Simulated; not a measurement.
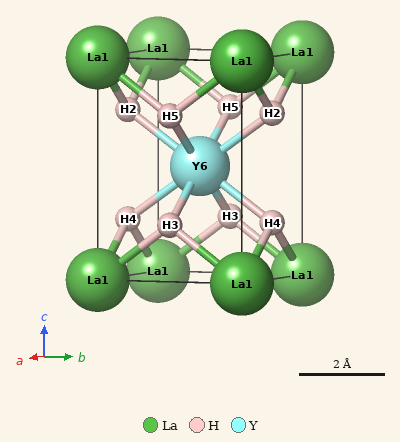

*The starting structure (ball-and-stick view of the cell of the calculation, seen at an oblique angle; atoms are numbered from 1 in the order of the input). An atom can appear more than once, as a periodic image.*

**LaYH4: geometry relaxation (part 1 of 2)**

LaYH4 (P4/mmm, 6 atoms in the cell), computed with DFT PBEsol, scalar-relativistic, plane waves, PAW, no spin polarisation.

The structure derives from a Materials Project entry. It belongs to a series of runs on one base structure; here: Gd -> La on all its sites, cell and atoms relaxed. Figures and captions count atoms from 1; the log counts them from 0 in places.

**The input**
```yaml
crystal:
  lattice:
    - [3.7116028232, 0.0, 0.0]
    - [0.0, 3.7116028232, 0.0]
    - [0.0, 0.0, 5.2900105681]
  atoms:
    - { symbol: La, position: [0.0, 0.0, 0.0] }
    - { symbol: H, position: [0.5, 0.0, 0.745944058] }
    - { symbol: H, position: [0.0, 0.5, 0.254055942] }
    - { symbol: H, position: [0.5, 0.0, 0.254055942] }
    - { symbol: H, position: [0.0, 0.5, 0.745944058] }
    - { symbol: "Y", position: [0.5, 0.5, 0.5] }
basis:
  ecutwfc: 420
kpoints:
  mp_grid: { grid: [8, 8, 6] }
hamiltonian:
  xc: pbesol
scf:
  occupations: { method: gaussian, width: 0.05 }
output:
  forces: true
  stress: true
  eigenvalues: true
relax:
  adjacent_minimum: "off"
  f_tol: 0.01
  max_steps: 50
  cell: { stress_tol: 0.1 }
```

Command:
```bash
dft run input.yaml --threads 8 --pin off --max-ram 14336MiB --backend cpu --events-out ev --progress --plain --runs-dir out
```

**The program's output**
```
Engine: dft, x86_64-unknown-linux-gnu
Pseudopotentials: kind: paw
Pseudopotential: La, paw, valence charge 11, recommended cutoff 420 eV (normal), La.paw
Pseudopotential: H, paw, valence charge 1, recommended cutoff 420 eV (normal), H.paw
Pseudopotential: Y, paw, valence charge 11, recommended cutoff 420 eV (normal), Y.paw
Functional definition: PBEsol
  exchange = pbesol_x
  correlation = pbesol_c
Crystal: 6 atoms, lattice volume = 72.875 Å³
Basis set: ecut = 420 eV, 1449 PW (Γ), exchange–correlation on 50×50×72 points (8 copies of the dense FFT grid, shifted against one another)
Bands: 19, of which v1, the nominal top of the filled ones, is band 13 counted from 1 (12 counted from 0)
Symmetry: 16 space group operations
Space group: P4/mmm (ITA 123), of the structure as read, at distance tolerance 4.2e-5 Å
k-points: 60 of 384
Non-local potential: La, projectors of the file, l = 0: 3, l = 1: 2, l = 2: 2, l = 3: 3
Non-local potential: H, projectors of the file, l = 0: 2, l = 1: 1
Non-local potential: Y, projectors of the file, l = 0: 3, l = 1: 2, l = 2: 2, l = 3: 1
PAW form: soft (Blöchl's): semilocal exchange-correlation on the pseudo side does not see the compensation charge
PAW frozen core: La, regenerated for the run's functional, and the local potential with it (the file was generated under x = pbe(κ = 0.804, μ = 0.2195149727645171), c = pbe(β = 0.06672455060314922))
PAW frozen core: Y, regenerated for the run's functional, and the local potential with it (the file was generated under x = pbe(κ = 0.804, μ = 0.2195149727645171), c = pbe(β = 0.06672455060314922))
PAW one-centre angular grid: La, 590 points (default); XC on 64 Gauss nodes
PAW one-centre angular grid: H, 110 points (default); XC on 64 Gauss nodes
PAW one-centre angular grid: Y, 590 points (default); XC on 64 Gauss nodes
Initial density: superposition of atomic densities (neutral atoms: chi_scale 0, normalization atom), corrected by the library's trained network
Initial wavefunctions: pseudopotential atomic-orbital guess
Functional: x = pbesol(κ = 0.804, μ = 0.12345679012345678), c = pbesol(β = 0.046)
SCF iter   1: F=—  HF=-10022.947595 eV  |F-HF|=—  |Δ(HF+E_count)|=         —  Δρ=7.28e-3  dr2=7.27e-2  ethr=1.77e-3  ⟨swp⟩=4.4  Hψ=4926  notcnv=0
preconditioner: auto → Kerker (q_TF=auto, 2.298 Å⁻¹)  [metal: Δε(μ)=0.082 eV  Ē_g=10.131 eV  σ=0.050 eV  W_gap=0.49  n_scr=14 (ndim 8)  ℏωp=17.4 eV  f_vac=0.000  D(μ)=2.28/eV (n_scr^D=16)]
SCF iter   2: F=—  HF=-10022.935063 eV  |F-HF|=—  |Δ(HF+E_count)|=   1.25e-2  Δρ=3.76e-3  dr2=2.25e-2  ethr=2.80e-4  ⟨swp⟩=2.2  Hψ=1868  notcnv=0  defer=96
SCF iter   3: F=—  HF=-10022.929263 eV  |F-HF|=—  |Δ(HF+E_count)|=   5.80e-3  Δρ=5.76e-4  dr2=8.07e-4  ethr=8.65e-5  ⟨swp⟩=2.1  Hψ=1661  notcnv=0  defer=96
SCF iter   4: F=—  HF=-10022.929047 eV  |F-HF|=—  |Δ(HF+E_count)|=   2.16e-4  Δρ=1.67e-4  dr2=3.22e-5  ethr=3.10e-6  ⟨swp⟩=2.0  Hψ=1605  notcnv=0  defer=96
SCF iter   5: F=—  HF=-10022.929063 eV  |F-HF|=—  |Δ(HF+E_count)|=   1.57e-5  Δρ=2.95e-5  dr2=7.14e-7  ethr=1.24e-7  ⟨swp⟩=2.4  Hψ=1628  notcnv=0  defer=99
SCF iter   6: F=-10022.929063 eV  HF=-10022.929063 eV  |F-HF|=3.25e-9  |Δ(HF+E_count)|=   1.12e-8  Δρ=4.49e-6  dr2=1.22e-8  ethr=3.85e-10  ⟨swp⟩=9.5  Hψ=5539  notcnv=0
SCF 1 converged in 6 iterations: F = -10022.929063 eV  dr2 = 1.22e-8
  greatest PAW one-centre occupation: 0.993 electrons in one spin orbital (limit 2), on the Y atom at site 5 (counted from 0), in its partial waves of l = 0
relax step   1: F+E_penalty+E_count = -10022.92906306 eV  Δ(F+E_penalty+E_count) = +0.000e0 eV  max|allowed force component| = 5.125e-1 eV/Å  Δτ_max = 0.0000 Å  P = +5.983 GPa  Ω = 72.875 Å³  (6 SCF iters, dr2 threshold 1.00e-7 eV, accepted)
Crystal: 6 atoms, lattice volume = 82.754 Å³
Basis set: ecut = 420 eV, 1635 PW (Γ), exchange–correlation on 50×50×72 points (8 copies of the dense FFT grid, shifted against one another)
Initial density: handed on by an earlier stage of this run
Initial wavefunctions: those handed on with the density
iter 1 solved again at ethr=2.96e-3 eV; its pass at ethr=3.10e-3 eV (dr2=7.70e-1 eV) is discarded
SCF iter   1: F=—  HF=-10023.158316 eV  |F-HF|=—  |Δ(HF+E_count)|=         —  Δρ=1.99e-2  dr2=7.72e-1  ethr=2.96e-3  ⟨swp⟩=1.0  Hψ=9226  notcnv=0
preconditioner: auto → Kerker (q_TF=auto, 2.250 Å⁻¹)  [metal: Δε(μ)=0.034 eV  Ē_g=5.077 eV  σ=0.050 eV  W_gap=0.37  n_scr=14 (ndim 8)  ℏωp=12.9 eV  f_vac=0.000  D(μ)=3.03/eV (n_scr^D=28)]
SCF iter   2: F=—  HF=-10023.033373 eV  |F-HF|=—  |Δ(HF+E_count)|=   1.25e-1  Δρ=1.09e-2  dr2=2.06e-1  ethr=2.96e-3  ⟨swp⟩=2.9  Hψ=1583  notcnv=0
SCF iter   3: F=—  HF=-10022.983369 eV  |F-HF|=—  |Δ(HF+E_count)|=   5.00e-2  Δρ=1.62e-3  dr2=5.22e-3  ethr=7.91e-4  ⟨swp⟩=3.1  Hψ=2026  notcnv=0  defer=13
SCF iter   4: F=—  HF=-10022.982254 eV  |F-HF|=—  |Δ(HF+E_count)|=   1.11e-3  Δρ=4.56e-4  dr2=2.00e-4  ethr=2.01e-5  ⟨swp⟩=2.1  Hψ=1987  notcnv=0  defer=36
SCF iter   5: F=—  HF=-10022.982328 eV  |F-HF|=—  |Δ(HF+E_count)|=   7.43e-5  Δρ=9.21e-5  dr2=9.34e-6  ethr=7.68e-7  ⟨swp⟩=2.1  Hψ=1812  notcnv=0  defer=37
SCF iter   6: F=—  HF=-10022.982328 eV  |F-HF|=—  |Δ(HF+E_count)|=   5.16e-8  Δρ=2.67e-5  dr2=9.84e-7  ethr=2.31e-9  ⟨swp⟩=9.1  Hψ=6795  notcnv=0
SCF iter   7: F=-10022.982328 eV  HF=-10022.982328 eV  |F-HF|=1.21e-8  |Δ(HF+E_count)|=   3.90e-8  Δρ=6.87e-6  dr2=6.00e-8  ethr=2.31e-9  ⟨swp⟩=5.0  Hψ=4659  notcnv=0
SCF 2 converged in 7 iterations: F = -10022.982328 eV  dr2 = 6.00e-8
relax step   2: F+E_penalty+E_count = -10022.98232836 eV  Δ(F+E_penalty+E_count) = -5.327e-2 eV  max|allowed force component| = 3.203e-1 eV/Å  Δτ_max = 0.1772 Å  P = -4.378 GPa  Ω = 82.754 Å³  energy of the carried Pulay correction = -5.493e-3 eV  (7 SCF iters, dr2 threshold 6.00e-7 eV, accepted)
Crystal: 6 atoms, lattice volume = 77.982 Å³
Basis set: ecut = 420 eV, 1507 PW (Γ), exchange–correlation on 50×50×72 points (8 copies of the dense FFT grid, shifted against one another)
iter 1 solved again at ethr=2.81e-4 eV; its pass at ethr=3.10e-3 eV (dr2=7.30e-2 eV) is discarded
SCF iter   1: F=—  HF=-10023.132609 eV  |F-HF|=—  |Δ(HF+E_count)|=         —  Δρ=7.53e-3  dr2=7.37e-2  ethr=2.81e-4  ⟨swp⟩=1.2  Hψ=8315  notcnv=0
preconditioner: auto → Kerker (q_TF=auto, 2.272 Å⁻¹)  [metal: Δε(μ)=0.005 eV  Ē_g=5.280 eV  σ=0.050 eV  W_gap=0.06  n_scr=14 (ndim 8)  ℏωp=13.3 eV  f_vac=0.000  D(μ)=2.17/eV (n_scr^D=14)]
SCF iter   2: F=—  HF=-10023.118701 eV  |F-HF|=—  |Δ(HF+E_count)|=   1.39e-2  Δρ=4.12e-3  dr2=2.39e-2  ethr=2.81e-4  ⟨swp⟩=2.3  Hψ=1435  notcnv=0
SCF iter   3: F=—  HF=-10023.112264 eV  |F-HF|=—  |Δ(HF+E_count)|=   6.44e-3  Δρ=5.19e-4  dr2=2.19e-4  ethr=9.20e-5  ⟨swp⟩=2.3  Hψ=1735  notcnv=0
SCF iter   4: F=—  HF=-10023.112303 eV  |F-HF|=—  |Δ(HF+E_count)|=   3.85e-5  Δρ=1.16e-4  dr2=1.90e-5  ethr=8.40e-7  ⟨swp⟩=2.4  Hψ=1853  notcnv=0
SCF iter   5: F=—  HF=-10023.112299 eV  |F-HF|=—  |Δ(HF+E_count)|=   3.17e-6  Δρ=3.17e-5  dr2=1.33e-6  ethr=7.31e-8  ⟨swp⟩=2.0  Hψ=1549  notcnv=0
SCF iter   6: F=-10023.112299 eV  HF=-10023.112299 eV  |F-HF|=9.42e-10  |Δ(HF+E_count)|=   1.84e-7  Δρ=6.84e-6  dr2=4.02e-8  ethr=2.31e-9  ⟨swp⟩=6.7  Hψ=5520  notcnv=0
SCF 3 converged in 6 iterations: F = -10023.112299 eV  dr2 = 4.02e-8
relax step   3: F+E_penalty+E_count = -10023.11229919 eV  Δ(F+E_penalty+E_count) = -1.300e-1 eV  max|allowed force component| = 4.967e-2 eV/Å  Δτ_max = 0.0645 Å  P = -0.442 GPa  Ω = 77.982 Å³  energy of the carried Pulay correction = -2.929e-3 eV  (6 SCF iters, dr2 threshold 6.00e-7 eV, accepted)
Crystal: 6 atoms, lattice volume = 77.558 Å³
Basis set: ecut = 420 eV, 1499 PW (Γ), exchange–correlation on 50×50×72 points (8 copies of the dense FFT grid, shifted against one another)
iter 1 solved again at ethr=1.19e-5 eV; its pass at ethr=3.10e-3 eV (dr2=3.10e-3 eV) is discarded
SCF iter   1: F=—  HF=-10023.114956 eV  |F-HF|=—  |Δ(HF+E_count)|=         —  Δρ=1.36e-3  dr2=3.04e-3  ethr=1.19e-5  ⟨swp⟩=2.4  Hψ=7889  notcnv=0
preconditioner: auto → Kerker (q_TF=auto, 2.274 Å⁻¹)  [metal: Δε(μ)=0.030 eV  Ē_g=10.042 eV  σ=0.050 eV  W_gap=0.32  n_scr=14 (ndim 8)  ℏωp=16.9 eV  f_vac=0.000  D(μ)=1.70/eV (n_scr^D=6)]
SCF iter   2: F=—  HF=-10023.114470 eV  |F-HF|=—  |Δ(HF+E_count)|=   4.87e-4  Δρ=7.44e-4  dr2=9.03e-4  ethr=1.17e-5  ⟨swp⟩=1.5  Hψ=1183  notcnv=0
SCF iter   3: F=—  HF=-10023.114236 eV  |F-HF|=—  |Δ(HF+E_count)|=   2.34e-4  Δρ=9.06e-5  dr2=1.46e-5  ethr=3.47e-6  ⟨swp⟩=2.0  Hψ=1418  notcnv=0
SCF iter   4: F=—  HF=-10023.114289 eV  |F-HF|=—  |Δ(HF+E_count)|=   5.37e-5  Δρ=2.84e-5  dr2=5.42e-7  ethr=2.31e-9  ⟨swp⟩=5.8  Hψ=6374  notcnv=0
SCF iter   5: F=-10023.114289 eV  HF=-10023.114289 eV  |F-HF|=4.40e-9  |Δ(HF+E_count)|=   2.29e-8  Δρ=4.46e-6  dr2=2.02e-8  ethr=2.09e-9  ⟨swp⟩=3.0  Hψ=3935  notcnv=0
SCF 4 converged in 5 iterations: F = -10023.114289 eV  dr2 = 2.02e-8
relax step   4: F+E_penalty+E_count = -10023.11428939 eV  Δ(F+E_penalty+E_count) = -1.990e-3 eV  max|allowed force component| = 1.344e-2 eV/Å  Δτ_max = 0.0136 Å  P = -0.018 GPa  Ω = 77.558 Å³  energy of the carried Pulay correction = -2.693e-3 eV  (5 SCF iters, dr2 threshold 6.00e-7 eV, accepted)
Crystal: 6 atoms, lattice volume = 77.507 Å³
iter 1 solved again at ethr=7.87e-7 eV; its pass at ethr=3.10e-3 eV (dr2=2.04e-4 eV) is discarded
SCF iter   1: F=—  HF=-10023.114383 eV  |F-HF|=—  |Δ(HF+E_count)|=         —  Δρ=3.49e-4  dr2=2.10e-4  ethr=7.87e-7  ⟨swp⟩=1.5  Hψ=6908  notcnv=0
preconditioner: auto → Kerker (q_TF=auto, 2.274 Å⁻¹)  [metal: Δε(μ)=0.041 eV  Ē_g=10.045 eV  σ=0.050 eV  W_gap=0.42  n_scr=14 (ndim 8)  ℏωp=16.9 eV  f_vac=0.000  D(μ)=1.58/eV (n_scr^D=6)]
SCF iter   2: F=—  HF=-10023.114350 eV  |F-HF|=—  |Δ(HF+E_count)|=   3.23e-5  Δρ=1.95e-4  dr2=6.51e-5  ethr=7.87e-7  ⟨swp⟩=1.5  Hψ=1172  notcnv=0
SCF iter   3: F=—  HF=-10023.114393 eV  |F-HF|=—  |Δ(HF+E_count)|=   4.30e-5  Δρ=1.93e-5  dr2=3.19e-7  ethr=2.50e-7  ⟨swp⟩=2.0  Hψ=1429  notcnv=0
SCF iter   4: F=—  HF=-10023.114394 eV  |F-HF|=—  |Δ(HF+E_count)|=   2.93e-7  Δρ=5.73e-6  dr2=3.08e-8  ethr=1.23e-9  ⟨swp⟩=2.4  Hψ=1915  notcnv=0
SCF iter   5: F=-10023.114394 eV  HF=-10023.114394 eV  |F-HF|=1.62e-9  |Δ(HF+E_count)|=   2.76e-9  Δρ=1.09e-6  dr2=2.67e-9  ethr=4.34e-11  ⟨swp⟩=6.0  Hψ=5177  notcnv=0
SCF 5 converged in 5 iterations: F = -10023.114394 eV  dr2 = 2.67e-9
relax step   5: F+E_penalty+E_count = -10023.11439363 eV  Δ(F+E_penalty+E_count) = -1.042e-4 eV  max|allowed force component| = 2.449e-3 eV/Å  Δτ_max = 0.0035 Å  P = +0.023 GPa  Ω = 77.507 Å³  energy of the carried Pulay correction = -2.665e-3 eV  (5 SCF iters, dr2 threshold 1.13e-8 eV, accepted)
Basis set: ecut = 420 eV, 1499 PW (Γ), exchange–correlation on 54×54×80 points (8 copies of the dense FFT grid, shifted against one another)
Initial wavefunctions: pseudopotential atomic-orbital guess (no wavefunctions were taken with the density)
iter 1 solved again at ethr=6.56e-8 eV; its pass at ethr=3.10e-3 eV (dr2=1.71e-5 eV) is discarded
SCF iter   1: F=—  HF=-10023.117423 eV  |F-HF|=—  |Δ(HF+E_count)|=         —  Δρ=2.67e-4  dr2=2.81e-6  ethr=6.56e-8  ⟨swp⟩=3.2  Hψ=8116  notcnv=0
preconditioner: auto → Kerker (q_TF=auto, 2.274 Å⁻¹)  [metal: Δε(μ)=0.038 eV  Ē_g=10.043 eV  σ=0.050 eV  W_gap=0.40  n_scr=14 (ndim 8)  ℏωp=16.9 eV  f_vac=0.000  D(μ)=1.60/eV (n_scr^D=6)]
SCF iter   2: F=—  HF=-10023.117462 eV  |F-HF|=—  |Δ(HF+E_count)|=   3.96e-5  Δρ=1.37e-4  dr2=7.52e-7  ethr=1.08e-8  ⟨swp⟩=1.1  Hψ=1162  notcnv=0
SCF iter   3: F=—  HF=-10023.117474 eV  |F-HF|=—  |Δ(HF+E_count)|=   1.19e-5  Δρ=2.13e-6  dr2=7.37e-10  ethr=2.89e-9  ⟨swp⟩=2.0  Hψ=1382  notcnv=0
SCF iter   4: F=-10023.117474 eV  HF=-10023.117474 eV  |F-HF|=1.09e-11  |Δ(HF+E_count)|=   2.82e-9  Δρ=2.97e-7  dr2=5.40e-11  ethr=1.00e-12  ⟨swp⟩=6.2  Hψ=5130  notcnv=0
SCF 6 converged in 4 iterations: F = -10023.117474 eV  dr2 = 5.40e-11
relax step   6: F+E_penalty+E_count = -10023.11747406 eV  Δ(F+E_penalty+E_count) = -3.080e-3 eV  max|allowed force component| = 2.510e-3 eV/Å  Δτ_max = 0.0000 Å  P = +0.051 GPa  Ω = 77.507 Å³  stress off target by 5.78e-2 GPa  SCF on the basis re-selected at this cell (its energy is not comparable with the rows above)  (4 SCF iters)
```

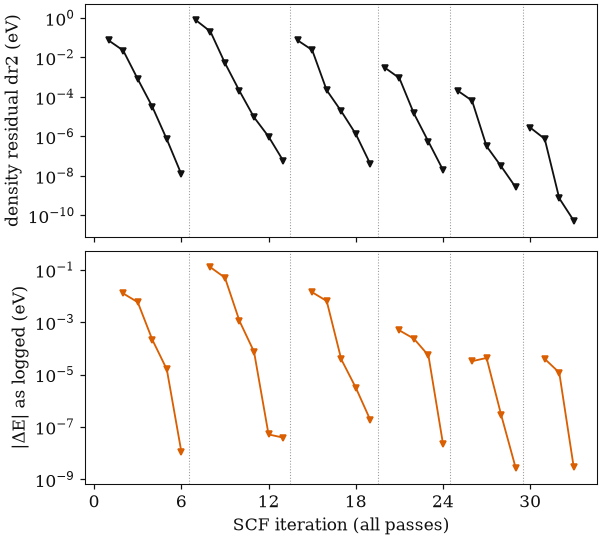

*Convergence of the self-consistent field: density residual dr2 and size of the energy change against the SCF iteration. The dotted lines part the SCF passes of the relaxation: geometry steps, rejected trials and re-solves on a re-selected basis.*

The 6 passes take 4 to 7 iterations each, 33 in all.

The PBEsol cell relaxation behind this (6 atoms in its input) took 6.2 s (wall time) on 8 threads of Intel Xeon Platinum 8175M (Skylake/Cascade Lake), with a peak memory of 0.6 GiB. The host was shared, and the program was a development build.
